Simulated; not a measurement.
# ENDOR lines computed for Cu²⁺ on a Na site in NaCl

An unpaired electron shifts the frequencies at which nearby nuclei flip to |ν ± A/2|, with ν the Larmor frequency and A the hyperfine coupling. The lines are drawn for couplings from density-functional theory, for Cu²⁺ on a Na site in NaCl at 321.7 mT and for the field along each principal axis of each nucleus. A dotted line marks the bare Larmor frequency where the scale includes it. Quadrupole splittings are left out; in a real crystal they shift and divide the lines of ³⁵Cl further, at times by more than the hyperfine coupling does. Nuclei with larger couplings aren't shown, since the simple formula is less exact for them. Not all nuclei near the centre are drawn. The cell carries a charge of +1. The functional is PBE. Atoms that lie as near to a neighbouring centre as to this one are left out, among them all Na atoms, whose nuclei therefore don't show.

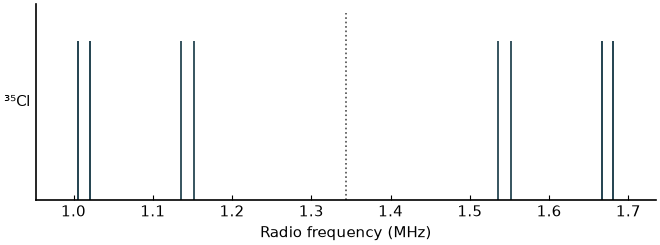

For ³⁵Cl the nuclear Larmor frequency at this field is 1.34 MHz. The most strongly coupled one drawn (0.674 MHz along its principal axis of largest coupling) gives lines at 1.01 and 1.68 MHz, which lie on both sides of the Larmor frequency and differ by the coupling.

Measured cost of this study's runs, whether or not they are used above (Na7CuCl8, 16 atoms, charge +1, k-mesh 2×2×2), on shared hosts:

| program | run | level | cutoff | hardware | runs | wall time |
| --- | --- | --- | --- | --- | --- | --- |
| unnamed code | relaxation of atoms | PBE+U, spin-polarised | 420 eV | 4 threads of Arm Neoverse V1 | 1 | 37 s |
| unnamed code | SCF and magnetic anisotropy | PBE+U, spin-polarised | 420 eV | 4 threads of Arm Neoverse V1 | 2 | 2.1 to 2.2 min each |
| unnamed code | SCF and magnetic anisotropy | PBE, spin-polarised | 420 eV | 4 threads of Arm Neoverse V1 | 1 | 2.2 min |
